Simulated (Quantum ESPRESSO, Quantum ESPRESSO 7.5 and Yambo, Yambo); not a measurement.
## Quasiparticle gap of BN (P6_3/mmc) in Yambo

Aim: the G0W0 gap of BN (P6_3/mmc) on PBE, step by step.

Program: Quantum ESPRESSO 7.5 and Yambo 5.3.0. Level of theory: PBE and many-body steps on it, plane waves. Results are calculated unless marked as measured.

**Experimental background.**

- Gap 5.98 eV: direct gap suggested from cathodoluminescence and absorption; cathodoluminescence and optical absorption; bulk crystal (high-quality single crystal, earlier work) (quoted in “Near band gap photoluminescence properties of hexagonal boron nitride”, 2008, arxiv:0804.2760).

## (1) Starting point

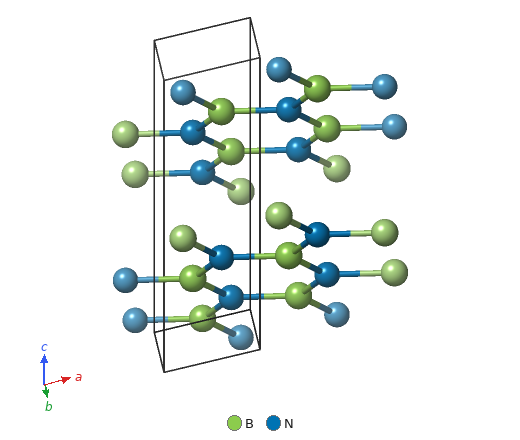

Start, viewed from a free direction; boron green, nitrogen blue. 2×2×1 cells are drawn. Some periodic images of atoms are drawn too.

Coordinates:

```cif
data_structure
_symmetry_space_group_name_H-M 'P 1'
_symmetry_Int_Tables_number 1
_cell_length_a 2.5040
_cell_length_b 2.5040
_cell_length_c 6.6612
_cell_angle_alpha 90.000
_cell_angle_beta 90.000
_cell_angle_gamma 120.000
_cell_volume 36.17
loop_
_atom_site_label
_atom_site_type_symbol
_atom_site_fract_x
_atom_site_fract_y
_atom_site_fract_z
_atom_site_occupancy
B1 B 0.33333 0.66667 0.25000 1
B2 B 0.66667 0.33333 0.75000 1
N3 N 0.33333 0.66667 0.75000 1
N4 N 0.66667 0.33333 0.25000 1
```

The cell and positions come from the Crystallography Open Database and are kept as given unless a step says otherwise.

## (2) Ground state

This step: Quantum ESPRESSO 7.5; DFT, PBE, plane waves, norm-conserving pseudopotentials.

The ground-state density comes first.

File pw.in:

```
&control
  calculation = 'scf'
  prefix = 'x'
  outdir = 'o'
  pseudo_dir = 'pseudo'
/
&system
  ibrav = 0
  nat = 4
  ntyp = 2
  ecutwfc = 72.0
  nbnd = 14
  force_symmorphic = .true.
/
&electrons
  conv_thr = 1e-10
  electron_maxstep = 80
  mixing_beta = 0.5
/
ATOMIC_SPECIES
  B 10.81 B.upf
  N 14.007 N.upf
CELL_PARAMETERS angstrom
  2.5039900000 0.0000000000 0.0000000000
  -1.2519950000 2.1685189508 0.0000000000
  0.0000000000 0.0000000000 6.6612000000
ATOMIC_POSITIONS crystal
  B 0.3333333333 0.6666666667 0.2500000000
  B 0.6666666667 0.3333333333 0.7500000000
  N 0.3333333333 0.6666666667 0.7500000000
  N 0.6666666667 0.3333333333 0.2500000000
K_POINTS automatic
  9 9 4 0 0 0
```

Command:

```console
> OMP_NUM_THREADS=1 mpirun -n 8 pw.x -nk 8 -in pw.in > pw.out
```

Log:

```text
Program PWSCF v.7.5 starts

     This program is part of the open-source Quantum ESPRESSO suite
     for quantum simulation of materials; please cite
         "P. Giannozzi et al., J. Phys.:Condens. Matter 21 395502 (2009);
         "P. Giannozzi et al., J. Phys.:Condens. Matter 29 465901 (2017);
         "P. Giannozzi et al., J. Chem. Phys. 152 154105 (2020);
     in publications or presentations arising from this work. More details at
     Message from routine setup:
     using ibrav=0 with symmetry is DISCOURAGED, use correct ibrav instead

     G-vector sticks info

     bravais-lattice index     =            0
     lattice parameter (alat)  =       4.7319  a.u.
     unit-cell volume          =     244.0871 (a.u.)^3
     number of atoms/cell      =            4
     number of atomic types    =            2
     number of electrons       =        16.00
     number of Kohn-Sham states=           14
     kinetic-energy cutoff     =      72.0000  Ry
     charge density cutoff     =     288.0000  Ry
     scf convergence threshold =      1.0E-10
     mixing beta               =       0.5000
     number of iterations used =            8  plain     mixing
     Exchange-correlation= PBE
                           (   1   4   3   4   0   0   0)

     celldm(1)=   4.731855  celldm(2)=   0.000000  celldm(3)=   0.000000
     celldm(4)=   0.000000  celldm(5)=   0.000000  celldm(6)=   0.000000

     crystal axes: (cart. coord. in units of alat)
               a(1) = (   1.000000   0.000000   0.000000 )
               a(2) = (  -0.500000   0.866025   0.000000 )
               a(3) = (   0.000000   0.000000   2.660234 )

     reciprocal axes: (cart. coord. in units 2 pi/alat)
               b(1) = (  1.000000  0.577350 -0.000000 )
               b(2) = (  0.000000  1.154701  0.000000 )
               b(3) = (  0.000000 -0.000000  0.375907 )
     Pseudo is Norm-conserving + core correction, Zval =  3.0
     Generated using ONCVPSP code by D. R. Hamann
     Using radial grid of 1534 points,  4 beta functions with:
     Pseudo is Norm-conserving + core correction, Zval =  5.0
     Generated using ONCVPSP code by D. R. Hamann
     Using radial grid of 1058 points,  4 beta functions with:
     B                 3.00    10.81000     B ( 1.00)
     N                 5.00    14.00700     N ( 1.00)

     12 Sym. Ops., with inversion, found

   Cartesian axes

     site n.     atom                  positions (alat units)
         1        B      tau(   1) = (  -0.0000000   0.5773503   0.6650586  )
         2        B      tau(   2) = (   0.5000000   0.2886751   1.9951757  )
         3        N      tau(   3) = (  -0.0000000   0.5773503   1.9951757  )
         4        N      tau(   4) = (   0.5000000   0.2886751   0.6650586  )

     number of k points=    43
                       cart. coord. in units 2pi/alat
        k(    1) = (   0.0000000   0.0000000   0.0000000), wk =   0.0061728
        k(    2) = (   0.0000000   0.0000000   0.0939767), wk =   0.0123457
        k(    3) = (   0.0000000   0.0000000  -0.1879534), wk =   0.0061728
        k(    4) = (   0.0000000   0.1283001   0.0000000), wk =   0.0370370
        k(    5) = (   0.0000000   0.1283001   0.0939767), wk =   0.0370370
        k(    6) = (   0.0000000   0.1283001  -0.1879534), wk =   0.0370370
        k(    7) = (   0.0000000   0.2566001   0.0000000), wk =   0.0370370
        k(    8) = (   0.0000000   0.2566001   0.0939767), wk =   0.0370370
        k(    9) = (   0.0000000   0.2566001  -0.1879534), wk =   0.0370370
        k(   10) = (   0.0000000   0.3849002   0.0000000), wk =   0.0370370
     [... 31 further rows ...]
        k(   42) = (  -0.1111111   0.4490502  -0.0939767), wk =   0.0740741
        k(   43) = (  -0.2222222   0.5132002  -0.0939767), wk =   0.0740741

     Dense  grid:    20149 G-vectors     FFT dimensions: (  25,  25,  72)

     Initial potential from superposition of free atoms

     starting charge      15.9995, renormalised to      16.0000
     Starting wfcs are   16 randomized atomic wfcs

     per-process dynamical memory:    19.0 Mb

     Self-consistent Calculation

     iteration #  1     ecut=    72.00 Ry     beta= 0.50

     total energy              =     -53.47371007 Ry
     estimated scf accuracy    <       0.74667578 Ry

     iteration #  2     ecut=    72.00 Ry     beta= 0.50

     total energy              =     -53.62334518 Ry
     estimated scf accuracy    <       0.06512519 Ry

     iteration #  3     ecut=    72.00 Ry     beta= 0.50

     total energy              =     -53.62851682 Ry
     estimated scf accuracy    <       0.00925189 Ry

     iteration #  4     ecut=    72.00 Ry     beta= 0.50

     total energy              =     -53.62947482 Ry
     estimated scf accuracy    <       0.00099412 Ry

     iteration #  5     ecut=    72.00 Ry     beta= 0.50

     total energy              =     -53.62971330 Ry
     estimated scf accuracy    <       0.00014695 Ry

     iteration #  6     ecut=    72.00 Ry     beta= 0.50

     total energy              =     -53.62973546 Ry
     estimated scf accuracy    <       0.00000102 Ry

     iteration #  7     ecut=    72.00 Ry     beta= 0.50

     total energy              =     -53.62973673 Ry
     estimated scf accuracy    <       0.00000030 Ry

     iteration #  8     ecut=    72.00 Ry     beta= 0.50

     total energy              =     -53.62973674 Ry
     estimated scf accuracy    <       0.00000003 Ry

     iteration #  9     ecut=    72.00 Ry     beta= 0.50

     total energy              =     -53.62973675 Ry
     estimated scf accuracy    <          2.0E-09 Ry

     iteration # 10     ecut=    72.00 Ry     beta= 0.50

     End of self-consistent calculation

          k = 0.0000 0.0000 0.0000 (  2481 PWs)   bands (ev):

   -13.0802 -12.7926  -1.4957   0.5918   3.3561   3.3561   3.3924   3.3924
     9.9733  14.9617  16.3422  16.3422  16.4627  16.4627

          k = 0.0000 0.0000 0.0940 (  2524 PWs)   bands (ev):

   -13.0403 -12.8371  -1.2409   0.2151   3.3613   3.3613   3.3866   3.3866
    10.6628  14.0819  16.3593  16.3593  16.4444  16.4445

          k = 0.0000 0.0000-0.1880 (  2518 PWs)   bands (ev):

   -12.9410 -12.9410  -0.5699  -0.5699   3.3740   3.3740   3.3740   3.3740
    12.3076  12.3076  16.4014  16.4014  16.4014  16.4015

          k = 0.0000 0.1283 0.0000 (  2523 PWs)   bands (ev):

     [... further k-points ...]

     highest occupied, lowest unoccupied level (ev):     4.6985    9.1282

!    total energy              =     -53.62973675 Ry
     estimated scf accuracy    <          5.9E-11 Ry

     The total energy is the sum of the following terms:
     one-electron contribution =     -16.17374292 Ry
     hartree contribution      =      16.48553329 Ry
     xc contribution           =     -17.34837313 Ry
     ewald contribution        =     -36.59315398 Ry

     convergence has been achieved in  10 iterations

     XML data file, charge density, pseudopotentials, collected wavefunctions

=------------------------------------------------------------------------------=
   JOB DONE.
=------------------------------------------------------------------------------=
```

Elapsed: 3.7 s, on 8 MPI ranks of Arm Neoverse V2, shared host; peak memory 0.42 GiB.

Numbers from this step:

* total energy: -729.6697 eV
* gap: 4.430 eV
* k of the valence top: 0.3333, 0.3333, -0.5
* k of the conduction bottom: 0.1111, 0.4444, 0
* least direct gap: 4.670 eV

The gap is indirect, with the least direct gap 0.24 eV higher.

## (3) Bands along the symmetry lines

Levels along a band path, at the cheap level, show where the edges lie and whether the meshes to come will hold them.

File pw.in:

```
&control
  calculation = 'bands'
  prefix = 'x'
  outdir = 'o'
  pseudo_dir = 'pseudo'
/
&system
  ibrav = 0
  nat = 4
  ntyp = 2
  ecutwfc = 72.0
  nbnd = 14
  force_symmorphic = .true.
/
&electrons
  conv_thr = 1e-9
  electron_maxstep = 80
  diago_full_acc = .true.
  diago_thr_init = 5e-6
/
ATOMIC_SPECIES
  B 10.81 B.upf
  N 14.007 N.upf
CELL_PARAMETERS angstrom
  2.5039900000 0.0000000000 0.0000000000
  -1.2519950000 2.1685189508 0.0000000000
  0.0000000000 0.0000000000 6.6612000000
ATOMIC_POSITIONS crystal
  B 0.3333333333 0.6666666667 0.2500000000
  B 0.6666666667 0.3333333333 0.7500000000
  N 0.3333333333 0.6666666667 0.7500000000
  N 0.6666666667 0.3333333333 0.2500000000
K_POINTS crystal
  75
  0.00000000 0.00000000 0.00000000 1
  0.06250000 0.00000000 0.00000000 1
  0.12500000 0.00000000 0.00000000 1
  0.18750000 0.00000000 0.00000000 1
  0.25000000 0.00000000 0.00000000 1
  0.31250000 0.00000000 0.00000000 1
  0.37500000 0.00000000 0.00000000 1
  0.43750000 0.00000000 0.00000000 1
  0.50000000 0.00000000 0.00000000 1
  0.47916667 0.04166667 0.00000000 1
  0.45833333 0.08333333 0.00000000 1
  0.43750000 0.12500000 0.00000000 1
  0.41666666 0.16666666 0.00000000 1
  0.39583333 0.20833333 0.00000000 1
  0.37500000 0.25000000 0.00000000 1
  0.35416666 0.29166666 0.00000000 1
  0.33333333 0.33333333 0.00000000 1
  0.29166666 0.29166666 0.00000000 1
  0.25000000 0.25000000 0.00000000 1
  0.20833333 0.20833333 0.00000000 1
  0.16666666 0.16666666 0.00000000 1
  0.12500000 0.12500000 0.00000000 1
  0.08333333 0.08333333 0.00000000 1
  0.04166667 0.04166667 0.00000000 1
  0.00000000 0.00000000 0.00000000 1
  0.00000000 0.00000000 0.06250000 1
  0.00000000 0.00000000 0.12500000 1
  0.00000000 0.00000000 0.18750000 1
  0.00000000 0.00000000 0.25000000 1
  0.00000000 0.00000000 0.31250000 1
  0.00000000 0.00000000 0.37500000 1
  0.00000000 0.00000000 0.43750000 1
  0.00000000 0.00000000 0.50000000 1
  0.06250000 0.00000000 0.50000000 1
  0.12500000 0.00000000 0.50000000 1
  0.18750000 0.00000000 0.50000000 1
  0.25000000 0.00000000 0.50000000 1
  0.31250000 0.00000000 0.50000000 1
  0.37500000 0.00000000 0.50000000 1
  0.43750000 0.00000000 0.50000000 1
  0.50000000 0.00000000 0.50000000 1
  0.47916667 0.04166667 0.50000000 1
  0.45833333 0.08333333 0.50000000 1
  0.43750000 0.12500000 0.50000000 1
  0.41666666 0.16666666 0.50000000 1
  0.39583333 0.20833333 0.50000000 1
  0.37500000 0.25000000 0.50000000 1
  0.35416666 0.29166666 0.50000000 1
  0.33333333 0.33333333 0.50000000 1
  0.29166666 0.29166666 0.50000000 1
  0.25000000 0.25000000 0.50000000 1
  0.20833333 0.20833333 0.50000000 1
  0.16666666 0.16666666 0.50000000 1
  0.12500000 0.12500000 0.50000000 1
  0.08333333 0.08333333 0.50000000 1
  0.04166667 0.04166667 0.50000000 1
  0.00000000 0.00000000 0.50000000 1
  0.50000000 0.00000000 0.50000000 1
  0.50000000 0.00000000 0.43750000 1
  0.50000000 0.00000000 0.37500000 1
  0.50000000 0.00000000 0.31250000 1
  0.50000000 0.00000000 0.25000000 1
  0.50000000 0.00000000 0.18750000 1
  0.50000000 0.00000000 0.12500000 1
  0.50000000 0.00000000 0.06250000 1
  0.50000000 -0.00000000 0.00000000 1
  0.33333333 0.33333333 0.50000000 1
  0.33333333 0.33333333 0.43750000 1
  0.33333333 0.33333333 0.37500000 1
  0.33333333 0.33333333 0.31250000 1
  0.33333333 0.33333333 0.25000000 1
  0.33333333 0.33333333 0.18750000 1
  0.33333333 0.33333333 0.12500000 1
  0.33333333 0.33333333 0.06250000 1
  0.33333333 0.33333333 0.00000000 1
```

Log:

```text
[banner, memory and clock lines left out]
Program PWSCF v.7.5 starts

     Atomic positions and unit cell read from directory:
     o/x.save/

     Message from routine setup:
     using ibrav=0 with symmetry is DISCOURAGED, use correct ibrav instead

     G-vector sticks info

     bravais-lattice index     =            0
     lattice parameter (alat)  =       4.7319  a.u.
     unit-cell volume          =     244.0871 (a.u.)^3
     number of atoms/cell      =            4
     number of atomic types    =            2
     number of electrons       =        16.00
     number of Kohn-Sham states=           14
     kinetic-energy cutoff     =      72.0000  Ry
     charge density cutoff     =     288.0000  Ry
     Exchange-correlation= PBE
                           (   1   4   3   4   0   0   0)

     celldm(1)=   4.731855  celldm(2)=   0.000000  celldm(3)=   0.000000
     celldm(4)=   0.000000  celldm(5)=   0.000000  celldm(6)=   0.000000

     crystal axes: (cart. coord. in units of alat)
               a(1) = (   1.000000   0.000000   0.000000 )
               a(2) = (  -0.500000   0.866025   0.000000 )
               a(3) = (   0.000000   0.000000   2.660234 )

     reciprocal axes: (cart. coord. in units 2 pi/alat)
               b(1) = (  1.000000  0.577350 -0.000000 )
               b(2) = (  0.000000  1.154701  0.000000 )
               b(3) = (  0.000000 -0.000000  0.375907 )
     Pseudo is Norm-conserving + core correction, Zval =  3.0
     Generated using ONCVPSP code by D. R. Hamann
     Using radial grid of 1534 points,  4 beta functions with:
     Pseudo is Norm-conserving + core correction, Zval =  5.0
     Generated using ONCVPSP code by D. R. Hamann
     Using radial grid of 1058 points,  4 beta functions with:
     B                 3.00    10.81000     B ( 1.00)
     N                 5.00    14.00700     N ( 1.00)

     12 Sym. Ops., with inversion, found

   Cartesian axes

     site n.     atom                  positions (alat units)
         1        B      tau(   1) = (  -0.0000000   0.5773503   0.6650586  )
         2        B      tau(   2) = (   0.5000000   0.2886751   1.9951757  )
         3        N      tau(   3) = (  -0.0000000   0.5773503   1.9951757  )
         4        N      tau(   4) = (   0.5000000   0.2886751   0.6650586  )

     number of k points=    75
                       cart. coord. in units 2pi/alat
        k(    1) = (   0.0000000   0.0000000   0.0000000), wk =   0.0266667
        k(    2) = (   0.0625000   0.0360844   0.0000000), wk =   0.0266667
        k(    3) = (   0.1250000   0.0721688   0.0000000), wk =   0.0266667
[...]
[... 63 further rows ...]
        k(   74) = (   0.3333333   0.5773503   0.0234942), wk =   0.0266667
        k(   75) = (   0.3333333   0.5773503   0.0000000), wk =   0.0266667

     Dense  grid:    20149 G-vectors     FFT dimensions: (  25,  25,  72)

     The potential is recalculated from file :
     o/x.save/charge-density

     Starting wfcs are   16 randomized atomic wfcs

     Band Structure Calculation

     End of band structure calculation

          k = 0.0000 0.0000 0.0000 (  2481 PWs)   bands (ev):

   -13.0802 -12.7926  -1.4957   0.5918   3.3561   3.3561   3.3924   3.3924
     9.9733  14.9618  16.3422  16.3422  16.4627  16.4627

          k = 0.0625 0.0361 0.0000 (  2519 PWs)   bands (ev):

   -13.0036 -12.7186  -1.3905   0.6865   3.0366   3.0691   3.2054   3.2439
    10.1152  14.9141  16.2533  16.3966  16.6798  16.7987

          k = 0.1250 0.0722 0.0000 (  2529 PWs)   bands (ev):

   -12.7761 -12.4986  -1.0768   0.9673   2.1702   2.2024   2.8064   2.8503
    10.5043  14.7325  15.9849  16.3391  16.6136  17.6349

[...]
k = 0.3333 0.5774 0.0235 (  2508 PWs)   bands (ev):

    -9.2625  -9.2625  -3.2826  -3.1299  -2.4508  -2.4508   4.6246   4.6246
     9.5677   9.5677  15.5782  17.9656  17.9656  18.7516

          k = 0.3333 0.5774 0.0000 (  2508 PWs)   bands (ev):

    -9.2625  -9.2625  -3.2840  -3.1283  -2.4506  -2.4506   4.6218   4.6218
     9.5757   9.5757  15.5581  17.9432  17.9432  18.8159

     XML data file, pseudopotentials, collected wavefunctions
```

Elapsed: 2.7 s, on 8 MPI ranks; peak memory 0.37 GiB.

Numbers from this step:

```
gap                        : 4.291 eV
k of the valence top       : 0.3542, 0.2917, 0
k of the conduction bottom : 0.5, 0, 0
least direct gap           : 4.670 eV
```

The gap is 4.291 eV, −0.138 eV from the run before at this level.

The electronic bands at the labelled points (eV, zero at the top of the highest filled band; v1 is the highest filled band, c1 the lowest empty one):

```csv
point,v4,v3,v2,v1,c1,c2,c3,c4
Γ,-1.37,-1.37,-1.33,-1.33,5.25,10.24,11.62,11.62
M,-4.19,-4.12,-1.45,-0.46,4.29,5.64,9.58,10.03
K,-7.17,-7.17,-0.10,-0.10,4.85,4.85,10.84,13.22
Γ,-1.37,-1.37,-1.33,-1.33,5.25,10.24,11.62,11.62
A,-1.35,-1.35,-1.35,-1.35,7.59,7.59,11.68,11.68
L,-4.16,-4.16,-0.94,-0.94,4.75,4.75,9.98,9.98
H,-7.18,-7.18,-0.02,-0.02,4.65,4.65,12.05,12.05
A,-1.35,-1.35,-1.35,-1.35,7.59,7.59,11.68,11.68
jump to L,-4.16,-4.16,-0.94,-0.94,4.75,4.75,9.98,9.98
M,-4.19,-4.12,-1.45,-0.46,4.29,5.64,9.58,10.03
jump to H,-7.18,-7.18,-0.02,-0.02,4.65,4.65,12.05,12.05
K,-7.17,-7.17,-0.10,-0.10,4.85,4.85,10.84,13.22
```

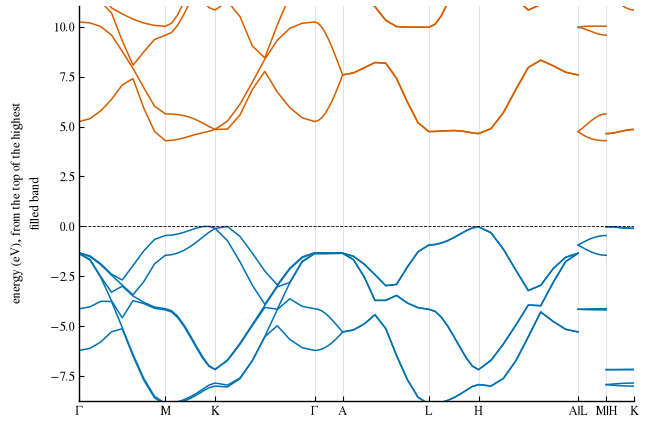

Electronic bands along the path; lines of filled and empty bands in two colours.

(Part 1 of 3 ends here.)

[Paths, hosts, dates, memory and timing lines, banners, echoed tables and standing remarks are left out of the program output.]

[Logs are printed without paths, hosts, clocks, repeated set-up lines and the standing remarks that a program may print on its own settings, such as how far it seeks lower states.]

[Runs of the session that timed out or met a known fault of the program may be left out.]

[Hosts, paths, dates, database ids (printed as entryN), source tags and the programs' standing remarks are cut or masked in the printed files.]
